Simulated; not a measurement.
# In2O3 (R-3c): H_i (bond centre, by O), q = +1, part 2 of 2

How does the lattice of In2O3 (R-3c) respond to H_i (bond centre, by O) at charge +1, and which states lie at the filling edge? The model is a cell of 80 host atoms with 1 H put in.

Plane-wave PAW DFT, r2SCAN; relaxation and single points of a defect supercell at fixed charge in a uniform background.

So far: Starting point; Relaxation, r2SCAN.

## 2. Relaxation, r2SCAN (continued)

Level of this step: plane-wave PAW DFT, r2SCAN; relaxation of all atoms of a defect supercell at fixed charge in a uniform background; PAW set soft_1.

The steps of the relaxation:

```tsv
step	energy less that of the first step (eV)	largest force component (eV/Å)
1	0.0000	30.8294
2	-6.8001	10.4122
3	-8.8759	3.2993
4	-9.4490	0.7057
5	-9.6025	0.9300
6	-9.7180	1.8094
7	-9.8785	2.0054
8	-10.0814	1.8683
9	-10.3043	1.8431
10	-10.5475	0.8272
11	-10.6225	0.0860
12	-10.6264	0.1996
13	-10.6266	0.3942
14	-10.6299	0.1821
15	-10.6341	0.0161
16	-10.6341	0.0154
```

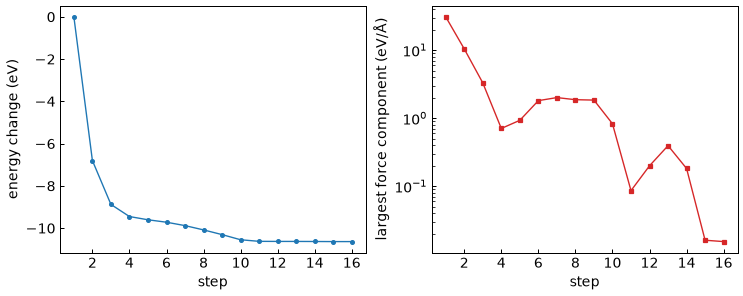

Energy and largest force along the relaxation.

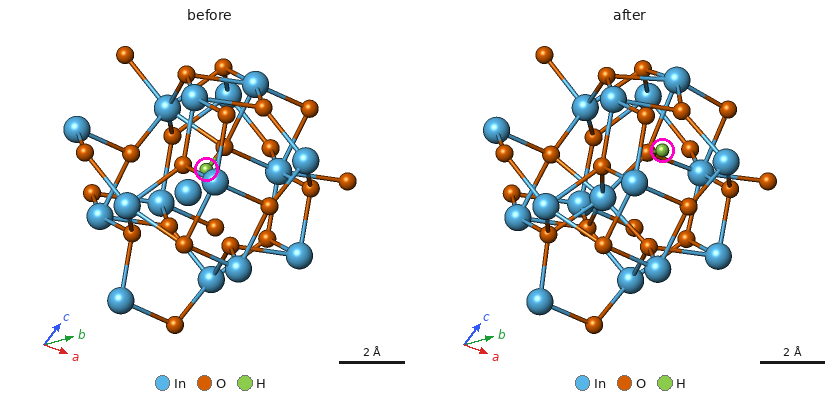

Before and after: the atoms that start within 5 Å of the centre. H81, which moves most, is ringed if it is among them.

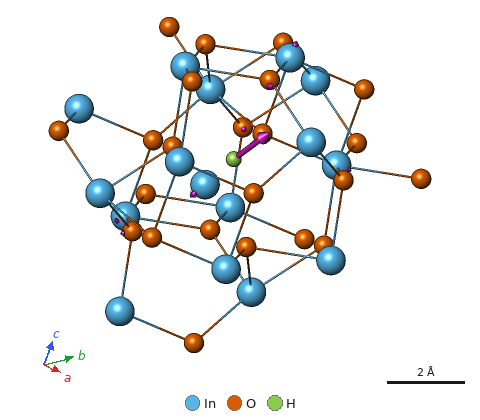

Displacements in the relaxation from the typed sites near the centre, scaled; the longest in the cell stands for 1.38 Å.

The atoms that moved most (Å, from the sites as typed, ahead of the random displacement):

```tsv
atom	dx	dy	dz	length
H81	-0.220	-0.231	1.341	1.379
O55	0.207	0.089	0.124	0.257
In53	0.140	0.034	-0.166	0.220
In12	-0.118	-0.096	0.078	0.171
O60	-0.039	0.101	-0.108	0.152
O79	0.058	-0.038	-0.104	0.125
In74	-0.041	0.086	0.050	0.108
O9	-0.055	-0.086	0.000	0.102
```

The largest force component ends at 0.0154 eV/Å, within the tolerance of 0.02 eV/Å. The energy fell by 10.63 eV, counted from the randomly displaced start.

Neighbours of H81 at the end:

```tsv
atom	distance (Å)
O55	0.981
O60	1.979
In12	2.288
In53	2.379
O59	2.446
In74	2.562
In51	2.719
O57	2.795
O38	2.847
```

## 3. Single point

Defect states can disperse in a cell of this size, so the energy is taken again at a 2×2×2 shifted mesh, on the relaxed structure. This run also reports how far each state near the gap is spread.

The sampling is now a 2×2×2 shifted mesh.

qp1.point/input.yaml

```yaml
crystal:
  checkpoint: "../qp1.relax.run"
  host: checkpoint
total_charge: 1
basis:
  ecutwfc: 500
  xc_grid: 2
hamiltonian:
  xc: r2scan
  pseudopotentials: { kind: paw, paw: { folder: soft_1 } }
kpoints:
  mp_grid: { grid: [2, 2, 2], shift: [0.5, 0.5, 0.5] }
scf:
  occupations: { method: fermi_dirac, width: 0.01 }
  max_iter: 80
output:
  forces: true
  eigenvalues: true
  charged_corrections:
    epsilon: [5.22, 5.22, 4.98]
    static_epsilon: [12.14, 12.14, 15.15]
    defect_position: [0.600903, 0.276779, 0.702655]
  eigenstates: { localisation: true }
  populations: true
  band_densities: [{ bands: [v1, v1] }, { bands: [c1, c1] }]
  write_density: true
  write_potential: true
  volumetric_format: npy
  elf: true
checkpoint:
  read: "../qp1.relax.run"
  write: "../qp1.point.run"
  compress: false
  write_wavefunctions: false
  write_every: 100000
```

Run with:

```
dft run input.yaml --threads 4 --pin off --max-ram 15073MiB --backend cpu --events-out ev --progress --plain --runs-dir out
```

Numbers of over 12 decimals in the logs are rounded to 6 here.

What it wrote:

```text
[...]
crystal.checkpoint: the structure is that of <dir>, a `relax` run, at its step 16: its result, under r2scan at a charge of 1 e; 81 atoms read, 0 with a starting moment; crystal.structure_sha256 for this input is
[...]
Crystal: 81 atoms, lattice volume = 1020.616 Å³
Basis set: ecut = 500 eV, 25859 PW (Γ), exchange–correlation on 180×180×180 points (8 copies of the dense FFT grid, shifted against one another)
Bands: 433, of which v1, the nominal top of the filled ones, is band 352 counted from 1 (351 counted from 0)
Symmetry: 1 space group operations
[...]
k-points: 4 of 8 (time reversal used)
[...]
SCF iter   6: F=-206919.979467 eV  HF=-206919.979467 eV  |F-HF|=2.34e-8  |Δ(HF+E_count)|=   2.02e-7  Δρ=2.28e-6  dr2=5.61e-8  dr2_τ=5.26e-9  ethr=1.42e-11  ⟨swp⟩=7.0  Hψ=11239  notcnv=0
SCF 1 converged in 6 iterations: F = -206919.979467 eV  dr2 = 5.61e-8
[...]
SCF converged after 6 iterations
Free energy (F): -206919.979467 eV
[...]
Internal energy: -206919.979467 eV  (E = F + TS)
E sigma→0 (E₀):  -206919.979467 eV
Fermi energy:    9.609317 eV
[...]
--- Forces (eV/Å), atoms counted from 1 ---
  atom   1  In     0.00139439     0.00175885     0.00097262
  atom   2  In     0.00700198    -0.00534451     0.00610839
  [... 3 atoms left out ...]
  atom   6  O     -0.00970197     0.00538686    -0.00275645
  [... 4 atoms left out ...]
  atom  11  In     0.00557678     0.01354553     0.00960468
  [... 6 atoms left out ...]
  atom  18  O      0.01494461     0.00857446    -0.00451622
  [... 31 atoms left out ...]
  atom  50  O      0.00809399    -0.01745066    -0.00101982
  [... 2 atoms left out ...]
  atom  53  In    -0.01219075     0.00380963    -0.00153004
  [... 1 atom left out ...]
  atom  55  O     -0.00311192    -0.01193939    -0.01840498
  atom  56  O     -0.00300805     0.02290898     0.01009545
  atom  57  O      0.02547430    -0.00072438     0.00256884
  [... 16 atoms left out ...]
  atom  74  In     0.00376020    -0.00814441    -0.00983457
  [... 6 atoms left out ...]
  atom  81  H      0.00562754     0.00157277     0.00650823
  max |Σ_I F_I| component: 9.83e-4 eV/Å
[...]
F Makov-Payne    = n/a  (the rows are of the electrons' constant alone; dft place-levels tells what screens the charge)
[...]
--- Band table (eV) ---
[...]
[... further k-points left out ...]
--- Löwdin populations: 81 sites ---
  site symbol       q [e]
     0     In     11.7307
     1     In     11.7303
  [... 3 atoms left out ...]
     5      O      6.7759
  [... 4 atoms left out ...]
    10     In     11.7266
  [... 6 atoms left out ...]
    17      O      6.7786
  [... 31 atoms left out ...]
    49      O      6.7822
  [... 2 atoms left out ...]
    52     In     11.7353
  [... 1 atom left out ...]
    54      O      6.6891
    55      O      6.7843
    56      O      6.7831
  [... 16 atoms left out ...]
    73     In     11.7258
  [... 6 atoms left out ...]
    80      H      0.6304
  spilling = 0.003675 (of n_electrons = 704.000000)
--- Band densities, each state counted as filled ---
  window                                       electrons  max residual (eV)  cut levels
  bands: [v1, v1]                               2.000000             2.8e-9           0
  bands: [c1, c1]                               2.000000             1.5e-4           0
```

It took 3.5 min on 4 threads of Arm Neoverse V2, shared host; peak memory 9.5 GiB.

Under r2SCAN at a 2×2×2 shifted mesh the largest force component on this structure is 0.03 eV/Å.

States next to the filling edge at the first k-point, on the run's own zero (eigenstates.tsv). The participation number counts the atoms that a state is spread over, of 81; bands count from 0.

```tsv
spin	band	energy (eV)	occupation	participation	largest share on	share
both	346	8.413	2.00	43.3	O45	0.05
both	347	8.429	2.00	42.2	O56	0.05
both	348	8.438	2.00	39.5	O20	0.05
both	349	8.455	2.00	36.9	O30	0.07
both	350	8.467	2.00	42.3	O35	0.04
both	351	8.479	2.00	35.7	O10	0.05
both	352	10.726	0.00	80.3	In11	0.02
both	353	12.552	0.00	79.9	In12	0.02
both	354	13.795	0.00	50.2	In11	0.06
both	355	13.849	0.00	66.1	In24	0.03
both	356	13.856	0.00	63.0	In74	0.04
```

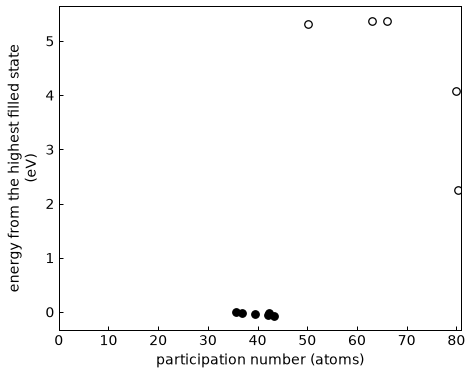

States next to the filling edge at the first k-point: energy against spread. Filled marks are occupied, open marks empty.

Under r2SCAN at the first k-point of a 2×2×2 shifted mesh, the highest filled state is spread over 36 of 81 atoms, and the lowest empty one, 2.25 eV above it, is spread over 80 of 81 atoms.

Löwdin populations of the atoms near the centre, and their excess over far atoms of the same element, which can also hold differences between inequivalent host sites (the log counts sites from 0):

```tsv
atom	distance from the centre (Å)	electrons	excess
O55	0.94	6.689	-0.091
In53	1.27	11.735	0.004
H81	1.38	0.630	-
O18	2.40	6.779	-0.001
O50	2.55	6.782	0.002
O57	2.59	6.783	0.003
O56	2.62	6.784	0.004
In11	2.65	11.727	-0.005
```

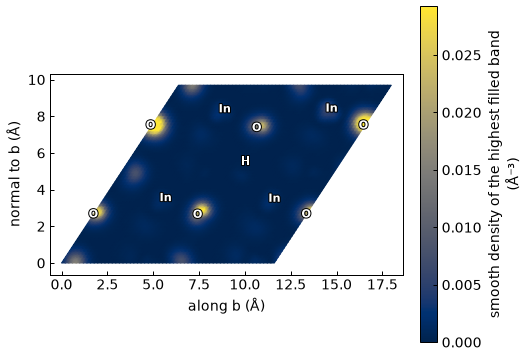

Smooth density of the highest filled band in the bc plane at fractional x = 0.601, through the centre, with atoms of In and O and H within 0.45 Å of it.

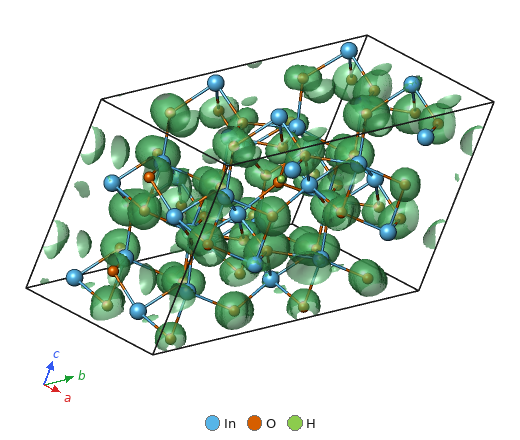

Surface of smooth density of the highest filled band = 0.0046 Å⁻³, which holds about 70 % of the integral of its size.

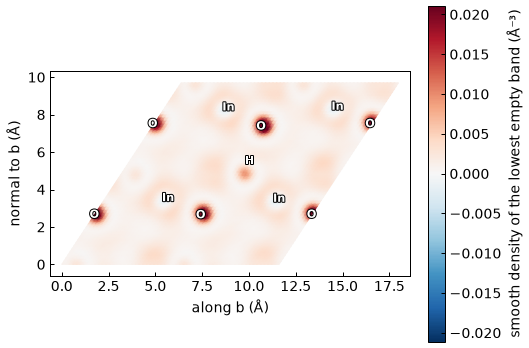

Smooth density of the lowest empty band in the bc plane at fractional x = 0.601, through the centre, with atoms of In and O and H within 0.45 Å of it.

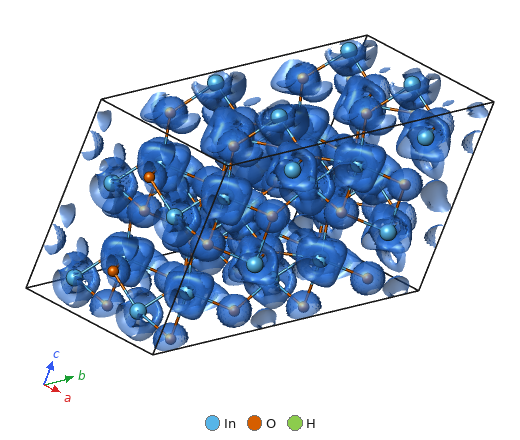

Surfaces of smooth density of the lowest empty band = ±0.0026 Å⁻³, which hold about 50 % of the integral of its size. The two colours are the two signs.

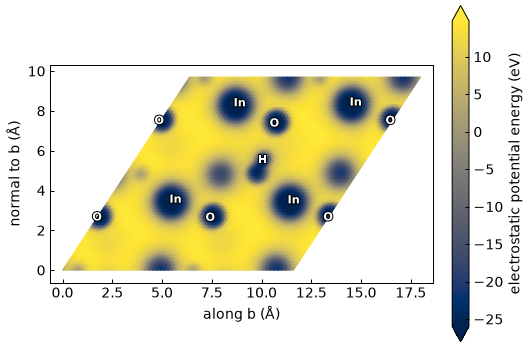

Electrostatic potential energy in the bc plane at fractional x = 0.601, through the centre, with atoms of In and O and H within 0.45 Å of it. With pseudopotentials it is smooth inside the atoms' cores, unlike the true potential.

## 4. What came out

| Property | Result |
| --- | --- |
| charge | +1 |
| total moment | none, the run has no spin polarisation |
| energy gained in the first finished relaxation of this state as set up | 10.63 eV, from the start as set up |
| largest displacement from the places given at the start | 1.38 Å |
| neighbours of H81 | O 0.98, O 1.98, In 2.29, In 2.38, O 2.45, In 2.56 Å |
| highest filled state at the first k-point | spread over 36 of 81 atoms |
| lowest empty state at the first k-point | 2.25 eV above it, spread over 80 of 81 atoms |

At charge +1 the cell relaxes by 10.63 eV from its start (a figure that depends in part on that start) in its first finished relaxation; after the last one (r2SCAN) atoms stand up to 1.38 Å from the places given at the start; at the first k-point the highest filled state is spread over 36 of 81 atoms and the lowest empty one lies 2.25 eV above it. The energy fell by 10.634 eV from the randomly displaced start; against the sites as typed, H81 ends farthest off, by 1.38 Å. H81 ends 1.38 Å from where it was put, so the defect's name tells the start alone. What this leaves open: r2SCAN makes the gap too small and tends to spread out bound carriers; spin–orbit coupling, which can matter with heavy atoms, is left out.

[Logs are printed without paths, hosts, clocks, repeated set-up lines and the standing remarks that a program may print on its own settings, such as how far it seeks lower states.]

[Hosts, paths, dates, database ids (printed as entryN), source tags and the programs' standing remarks are cut or masked in the printed files.]

[A defect's name tells the site on which it was built; relaxed atoms can leave that site.]

[For some hosts the program warned that the k-mesh of the response run may be too coarse for force constants and the static dielectric constant; such warnings are not shown here.]
